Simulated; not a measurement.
# FeP (Pnma): SCF with some post-processing, by script

The task is an SCF with some post-processing, for FeP (Pnma).

Program: an electronic-structure code through its Python package. Level of theory: DFT LDA, plane waves, PAW. These are calculated values, not measurements.

**1. Starting point**

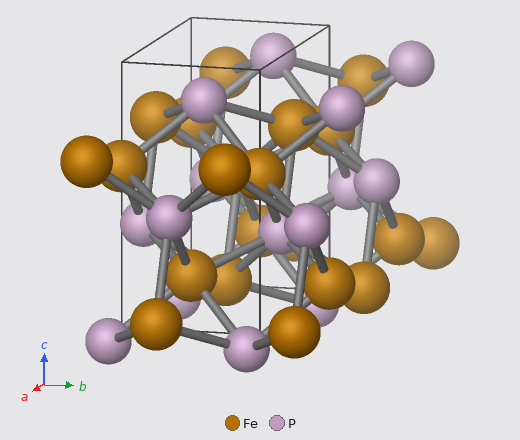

The structure that the script starts from, seen slightly off an axis (iron orange, phosphorus pink). 2×2×1 cells are drawn. Atoms on cell faces are repeated.

No structure file is read: the coordinates are typed or built in the script.

**2. The script**

Input file report_fep.py:

```python
from pathlib import Path

import dft as az
import matplotlib.pyplot as plt
import numpy as np
from pymatgen.core import Structure

config = {
    "scf_tol": 1e-05,
    "ecut": 420,
    "xc": "lda",
    "smearing_width": 0.05,
    "mesh": (5, 9, 5),
}


def main() -> None:
    vectors = np.array([
        [5.187, 0.0, 0.0],
        [0.0, 3.093, 0.0],
        [0.0, 0.0, 5.793],
    ])
    system = (
        az.Lattice.of(vectors)
        .atom("Fe", [0.995, 0.75, 0.2])
        .atom("Fe", [0.005, 0.25, 0.8])
        .atom("Fe", [0.505, 0.25, 0.7])
        .atom("Fe", [0.495, 0.75, 0.3])
        .atom("P", [0.81, 0.75, 0.57])
        .atom("P", [0.19, 0.25, 0.43])
        .atom("P", [0.69, 0.25, 0.07])
        .atom("P", [0.31, 0.75, 0.93])
        .moments(Fe=3.5)
    )

    calc = (
        system.calculation()
        .scf(tolerance=config["scf_tol"])
        .spin("collinear")
        .basis(config["ecut"])
        .functional(config["xc"])
        .occupations(az.OccupationsMethod.GAUSSIAN, width=config["smearing_width"])
        .pseudopotentials("paw")
        .eigensolver("davidson")
        .kpoints(mesh=config["mesh"], center="monkhorst-pack")
        .density_of_states(energy_step=0.05, method="smearing", broadening_width=0.2, projected=True)
        .density()
        .potential()
        .electron_localization_function()
        .output_files(volumetric_format="npy")
        .stress()
    )
    done = calc.run()
    summary = done.report

    for key in ("converged", "n_iterations", "n_electrons", "n_kpoints", "n_pw", "n_symmetry_ops", "free_energy_ev", "fermi_energy_ev"):
        print(f"{key:18s} {summary[key]}")

    dos = done.density_of_states()
    energy = np.asarray(dos.energies_ev) - dos.fermi_ev
    projected = done.projected_density_of_states()
    fig, ax = plt.subplots(figsize=(5, 3.4))
    for name in sorted({site.species for site in projected.sites}):
        curve = sum(np.sum(part.g_bin_mean_per_ev, axis=0) for site in projected.sites if site.species == name for shell in site.shells for part in shell.curves)
        ax.plot(energy, curve, label=name)
        window = (energy > -4) & (energy <= 0)
        print(f"{name}: {curve[window].sum() * (energy[1] - energy[0]):.3f} projected states in the 4 eV under E_F")
    ax.set(xlim=(-8, 6), xlabel="E - E_F (eV)", ylabel="states/eV")
    ax.legend()
    fig.savefig("pdos.png", dpi=100)

    folder = Path(done.write_results("fields"))
    print("densities in e/A^3, potentials in eV, ELF without unit")
    for name in sorted(p.name for p in folder.glob("*.npy")):
        field = np.load(folder / name)
        print(f"{name:16s} {str(field.shape):16s} min {field.min():10.4f}  mean {field.mean():10.4f}  max {field.max():10.4f}")

    final = Structure(done.lattice.cell_ang, [s.symbol for s in done.lattice.sites], [s.position_frac for s in done.lattice.sites])
    print(final)

    print("site moments (muB):", [round(m, 2) for m in summary["site_moments_mub"]])
    print("electrons up, down:", [round(n, 3) for n in summary["spin_occupation_sums"]])

    principal = np.linalg.eigvalsh(np.array(summary["stress_gpa"]))
    mises = np.sqrt(0.5 * sum((principal[i] - principal[i - 1]) ** 2 for i in range(3)))
    print("principal stresses (GPa, compression positive):", np.round(principal, 3))
    print(f"mean {principal.mean():.3f} GPa, von Mises {mises:.3f} GPa, PV = {principal.mean() * summary['setup']['cell_volume_ang3'] / 160.21766:.4f} eV")


if __name__ == "__main__":
    main()
```

**3. The input behind the calls**

The engine receives this input:

```yaml
crystal:
  lattice:
    - [5.187, 0.0, 0.0]
    - [0.0, 3.093, 0.0]
    - [0.0, 0.0, 5.793]
  atoms:
    - { symbol: Fe, position: [0.995, 0.75, 0.2] }
    - { symbol: Fe, position: [0.005, 0.25, 0.8] }
    - { symbol: Fe, position: [0.505, 0.25, 0.7] }
    - { symbol: Fe, position: [0.495, 0.75, 0.3] }
    - { symbol: P, position: [0.81, 0.75, 0.57] }
    - { symbol: P, position: [0.19, 0.25, 0.43] }
    - { symbol: P, position: [0.69, 0.25, 0.07] }
    - { symbol: P, position: [0.31, 0.75, 0.93] }
basis:
  ecutwfc: 420.0
kpoints:
  mp_grid:
    grid: [5, 9, 5]
    shift: [0.0, 0.0, 0.0]
hamiltonian:
  xc: lda
  pseudopotentials:
    kind: paw
magnetization:
  spin_polarized: true
  per_species:
    Fe: 3.5
scf:
  convergence:
    dr2_threshold: 1.0e-05
  occupations:
    method: gaussian
    width: 0.05
  eigensolver:
    kind: davidson
output:
  write_density: true
  write_potential: true
  volumetric_format: npy
  elf: true
  dos:
    de: 0.05
    method:
      smearing:
        sigma: 0.2
    projected: true
  stress: true
```

**4. The run**

Launch:

```bash
$ python report_fep.py
```

The program printed:

```text
DeckWarning: output.stress: scf.convergence.dr2_threshold = 1e-5 eV is looser than the 8e-10 eV advised for a printed stress (1e-10 eV for each atom of the cell: 8). What an SCF threshold leaves in a stress goes as its square root, and in the free energy as the threshold itself, and one threshold admits the most on a small cell: of the crystals measured, under no hybrid functional and no lock of [...]
RunWarning: an SCF from antiferromagnetic starting moments (3.50, -3.50, -3.50, 3.50, 0.00, 0.00, 0.00, 0.00 Bohr magnetons, atom by atom) was not made, by what the run has read of turns of its moments that order reads lower: the deck asks for what bars it, or types moments that do (magnetization.spin_polarized, in the input reference, names some of the keys), or the run goes by [...]
converged          True
n_iterations       12
n_electrons        84.0
n_kpoints          45
n_pw               1817
n_symmetry_ops     8
free_energy_ev     -20589.898850529782
fermi_energy_ev    15.920133020147262
Fe: 25.201 projected states in the 4 eV under E_F
P: 5.830 projected states in the 4 eV under E_F
densities in e/A^3, potentials in eV, ELF without unit
elf.npy          (36, 24, 40)     min     0.0000  mean     0.3835  max     0.8897
elf_dn.npy       (36, 24, 40)     min     0.0000  mean     0.3865  max     0.8897
elf_up.npy       (36, 24, 40)     min     0.0000  mean     0.3807  max     0.8897
rho.npy          (36, 24, 40)     min     0.0316  mean     0.9038  max    35.3364
rho_spin.npy     (36, 24, 40)     min    -0.0097  mean     0.0155  max     1.0034
v_es.npy         (36, 24, 40)     min   -58.7535  mean     5.5147  max    19.2527
v_tot_dn.npy     (36, 24, 40)     min   -83.1200  mean    -7.1678  max    11.5682
v_tot_up.npy     (36, 24, 40)     min   -83.1201  mean    -7.1902  max    11.5996
Full Formula (Fe4 P4)
Reduced Formula: FeP
abc   :   5.187000   3.093000   5.793000
angles:  90.000000  90.000000  90.000000
pbc   :       True       True       True
Sites (8)
  #  SP        a     b     c
---  ----  -----  ----  ----
  0  Fe    0.995  0.75  0.2
  1  Fe    0.005  0.25  0.8
  2  Fe    0.505  0.25  0.7
  3  Fe    0.495  0.75  0.3
  4  P     0.81   0.75  0.57
  5  P     0.19   0.25  0.43
  6  P     0.69   0.25  0.07
  7  P     0.31   0.75  0.93
site moments (muB): [0.38, 0.38, 0.38, 0.38, -0.02, -0.02, -0.02, -0.02]
electrons up, down: [42.718, 41.282]
principal stresses (GPa, compression positive): [-19.327 -19.293 -16.312]
mean -18.311 GPa, von Mises 2.998 GPa, PV = -10.6217 eV
```

Caution: the run may have ended on a state that is not the lowest.

(Warnings from the package without file and line, shortened.)

Run time: 75 s. Hardware: 1 thread of Arm Neoverse V2, shared host; peak memory 0.63 GiB.

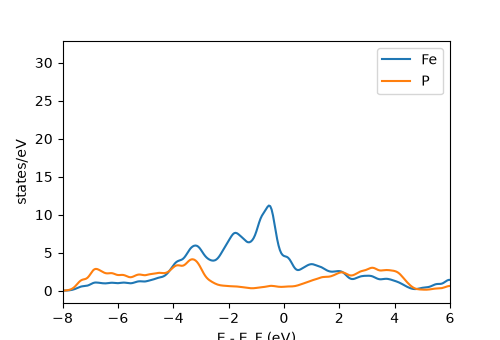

pdos.png, as the script drew it.

Lines on the test bed's own set-up are left out of the output.

**5. Size and end state of the run**

The report of the run holds:

| item | value |
| --- | --- |
| SCF cycles in all | 12 |
| k-points solved | 45 |
| plane waves | 1817 |
| bands | 59 |
| valence electrons | 84 |
| free energy (eV) | -20589.89885 |
| Fermi level (eV) | 15.920 |
| pressure (GPa; positive when compressed) | -18.31 |

**6. Real-space pictures**

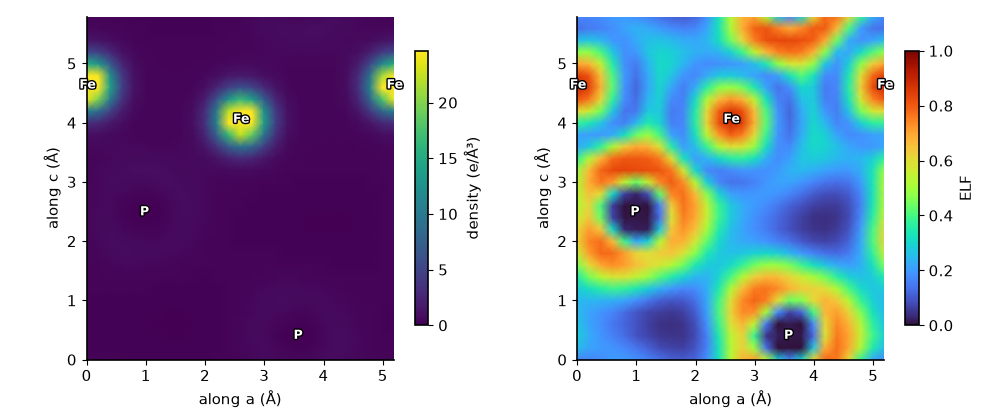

Density (left) and ELF (right) in a lattice plane of the grid's cell (edges 5.19 and 5.79 Å, at 0.250 of the third edge), which holds Fe and P. Only atoms in the plane are labelled; the density scale stops at 24.65 e/Å³. Both are smooth fields of the valence electrons: close to the nuclei they are not physical.

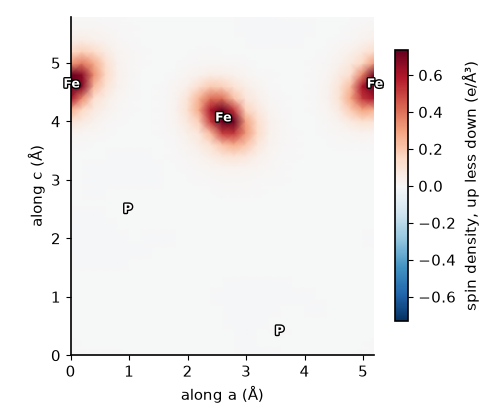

Spin density in a lattice plane of the grid's cell (edges 5.19 and 5.79 Å, at 0.250 of the third edge), which holds Fe and P.

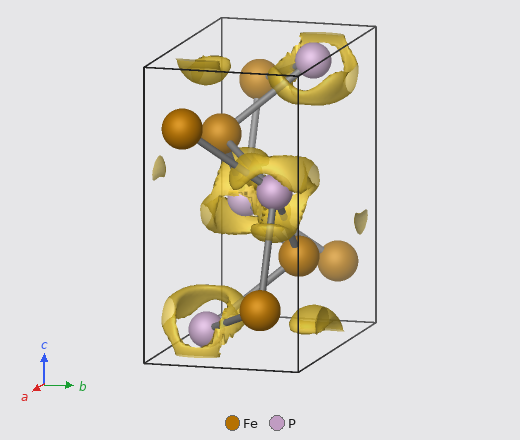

Surface of ELF = 0.77, drawn in one cell.

The highest ELF values outside the cores: 0.83 in the shell around P, 0.7 Å from P; 0.83 on the P–Fe line, 0.8 Å from P.

**7. What came out**

| quantity | value |
| --- | --- |
| free energy | -20589.8989 eV (-2573.7374 eV/atom) |
| gap on the mesh | none |
| pressure | -18.31 GPa |
| moment, net / absolute | 1.44 / 1.71 μB per cell |
| highest ELF outside the cores | 0.83, in the shell around P |

Filled and empty levels meet on the mesh: no gap at this level. The pressure of -18.3 GPa means that the cell would shrink if relaxed at this level. Reading the output:
- For a metal this k-point mesh is coarse: on a finer one energies can move by several to tens of meV an atom and pressures by half a GPa or more, differences at one mesh by less.
- An absolute Fermi energy rests on an arbitrary zero of the periodic potential and has no direct meaning.
- Projections exist only for the shells that the potentials hold, some of them semicore, and samples at single energies can miss narrow peaks.
- Grid values close to the nuclei reflect the PAW or pseudopotential construction, not the all-electron fields.
- At these settings the cell as given stands under about -18 GPa, so it isn't at this functional's equilibrium volume.
- The computed bands are complete only to about 7.7 eV above the Fermi level; beyond that the density of states is undercounted.
